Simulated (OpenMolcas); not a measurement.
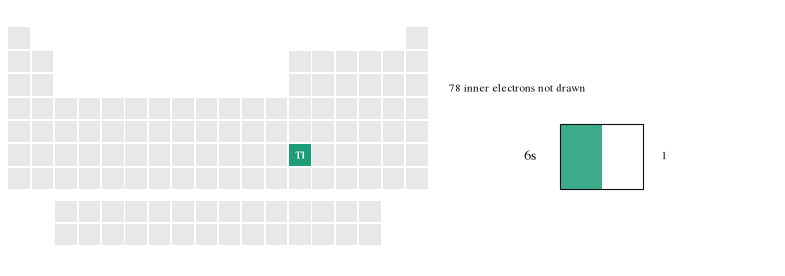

Fig. 1: Left, the place of thallium in the periodic table; right, the outer shells of the leading configuration of the lowest level: a box for each of the 2l + 1 orbitals, shaded by the share of the shell that is filled, with the electron count at the right.

Multiconfigurational calculation, with input and output: Tl²⁺

- system: Tl²⁺.
- method: state-averaged XMS-CASPT2, IPEA shift 0.35, sigma2 shift 0.3 hartree, closed shells 4f 5s 5p 5d correlated, active space 1 electron in the shells 6s 6p, basis ANO-R2, X2C scalar Hamiltonian, spin-orbit coupling by RASSI with atomic mean-field integrals (OpenMolcas)

## Summary

```tsv
quantity	value
outcome	converged
lowest level	6s ²S₁/₂
first excited level	6p ²P°₁/₂, 68,676 cm⁻¹
energy of the lowest spin-free term	−20243.64430 hartree
energy of the lowest spin-orbit level	−20243.64430 hartree
CASPT2 correlation energy	−0.7229 hartree
largest spread among components of a term	6.3 cm⁻¹
lowest reference weight	0.909
hardware	1 CPU thread, shared host
wall time	1.3 s
```

## Remarks

Caveats: spin-orbit splittings of 6p ions too small.

## The input
```
&GATEWAY
Coord
1

Tl 0.0 0.0 0.0
Basis=ANO-R2
Group=XYZ
NoMove
AngMom=0.0 0.0 0.0
AMFI
&SEWARD
&RASSCF
FileOrb=start.orb
Symmetry=1
Spin=2
nActEl=1 0 0
Inactive=20 19
Ras2=1 3
CIRoot=1 1 1
SDav=1
CIMx=300
Iter=120 100
PrWF=0.3
OrbListing=Nothing
MaxOrb=0
Atom
>>> COPY $Project.JobIph JOB001
&RASSCF
FileOrb=start.orb
Symmetry=2
Spin=2
nActEl=1 0 0
Inactive=20 19
Ras2=1 3
CIRoot=3 3 1
SDav=3
CIMx=300
Iter=120 100
PrWF=0.3
OrbListing=Nothing
MaxOrb=0
Atom
>>> COPY $Project.JobIph JOB002
&RASSI
NrOfJobIphs=2 1 3
1
1 2 3
IphNames
JOB001
JOB002
EJob
SpinOrbit
DIPRint=1.0
SOCoupling=1000.0
Subsets=2
MEES
Property=10
'ANGMOM' 1 'ANGMOM' 2 'ANGMOM' 3 'MLTPL  1' 1 'MLTPL  1' 2 'MLTPL  1' 3
'AMFI' 1 'AMFI' 2 'AMFI' 3 'MLTPL  2' 6
SOProperty=3
'ANGMOM' 1 'ANGMOM' 2 'ANGMOM' 3
>>> COPY JOB001 $Project.JobIph
&CASPT2
Multistate=1 1
Frozen=14 9
IPEA=0.35
Sig2=0.3
MaxIter=60
WThr=0.0 0.3 0.05
PrWF=0.5
NoMix
>>> COPY JOB002 $Project.JobIph
&CASPT2
XMultistate=3 1 2 3
Frozen=14 9
IPEA=0.35
Sig2=0.3
MaxIter=60
WThr=0.0 0.3 0.05
PrWF=0.5
NoMix
```

The file start.orb holds starting orbitals from an earlier step. A driver script formed the levels outside the program, from RASSI's spin-orbit matrix and the CASPT2 energies (for multi-state variants, the effective Hamiltonian), averaged over the components of each term or state. The log and the time are those of the CASPT2 step.

Run as:
```bash
OMP_NUM_THREADS=1 MOLCAS_MEM=2252 MOLCAS_PROJECT=a pymolcas a.inp > a.log  # once for each step of the input, in one work folder
```

## The program's output (extracts)
```
--- CASPT2 ---
Orbital specifications:
      -----------------------

      Symmetry species                           1   2
                                                ag  au
      Frozen orbitals                           14   9
      Inactive orbitals                          6  10
      Active orbitals                            1   3
      Secondary orbitals                        21  20
      Deleted orbitals                           0   0
      Number of basis functions                 42  42
Type of calculation                        SS-CASPT2
      Fock operator                              state-specific
      IPEA shift                                 0.35
      Real shift                                 0.00
      Imaginary shift                            0.00
      Sigma^2 regularizer                        0.30
      The input orbitals will be transformed to quasi-canonical
Reference energy:      -20242.9213693467
      E2 (Non-variational):      -0.7229350861
      Shift correction:           0.0000000069
      E2 (Variational):          -0.7229350791
      Total energy:          -20243.6443044259
      Residual norm:              0.0000000955
      Reference weight:           0.90875
      Contributions to the CASPT2 correlation energy
      Active & Virtual Only:          0.0000000000
      One Inactive Excited:          -0.0637958832
      Two Inactive Excited:          -0.6591392029
::    CASPT2 Root  1     Total energy: -20243.64430443
--- CASPT2 ---
Orbital specifications:
      -----------------------

      Symmetry species                           1   2
                                                ag  au
      Frozen orbitals                           14   9
      Inactive orbitals                          6  10
      Active orbitals                            1   3
      Secondary orbitals                        21  20
      Deleted orbitals                           0   0
      Number of basis functions                 42  42
Type of calculation                        XMS-CASPT2
      Fock operator                              state-average
      IPEA shift                                 0.35
      Real shift                                 0.00
      Imaginary shift                            0.00
      Sigma^2 regularizer                        0.30
      The input orbitals will be transformed to quasi-canonical
      The input states will be rotated to diagonalize the Fock operator
Reference energy:      -20242.5951964089
      E2 (Non-variational):      -0.7037500759
      Shift correction:          -0.0000000474
      E2 (Variational):          -0.7037501233
      Total energy:          -20243.2989465321
      Residual norm:              0.0000003238
      Reference weight:           0.91031
      Contributions to the CASPT2 correlation energy
      Active & Virtual Only:          0.0000000000
      One Inactive Excited:          -0.0444679881
      Two Inactive Excited:          -0.6592820878
Reference energy:      -20242.5951964089
      E2 (Non-variational):      -0.7037375433
      Shift correction:          -0.0000000466
      E2 (Variational):          -0.7037375899
      Total energy:          -20243.2989339988
      Residual norm:              0.0000003235
      Reference weight:           0.91032
      Contributions to the CASPT2 correlation energy
      Active & Virtual Only:          0.0000000000
      One Inactive Excited:          -0.0444715641
      Two Inactive Excited:          -0.6592659792
::    XMS-CASPT2 Root  1     Total energy: -20243.29896279
::    XMS-CASPT2 Root  2     Total energy: -20243.29894651
::    XMS-CASPT2 Root  3     Total energy: -20243.29893400
```

## Spin-orbit levels, grouped by J and assigned

```csv
Configuration,Level,E (cm⁻¹),LS purity (%),Landé g
6s,²S₁/₂,0,100,2.002
6p,²P°₁/₂,"68,680",100,0.666
6p,²P°₃/₂,"79,360",100,1.334
```

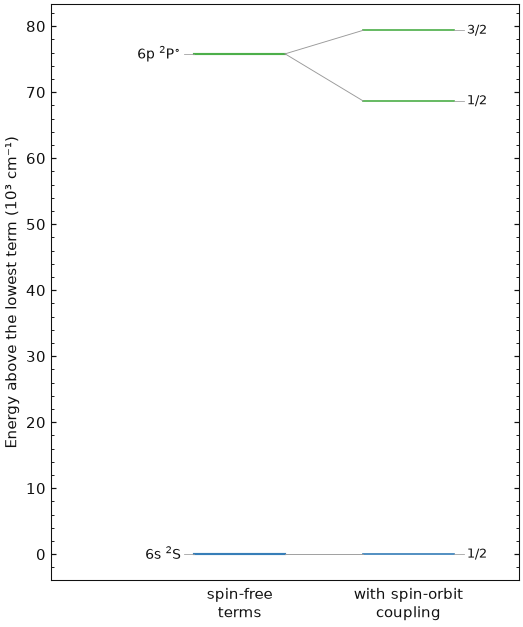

Fig. 2: Terms of Tl²⁺ (thallium, Z = 81) without and with spin-orbit coupling; numbers at the right are J. 6s ²S (at 0) gives the one level J = 1/2; 6p ²P° (at 75,800 cm⁻¹) splits over 10,700 cm⁻¹ into J = 1/2, 3/2 from the bottom up (normal). The ground level lies 0 below the lowest term.
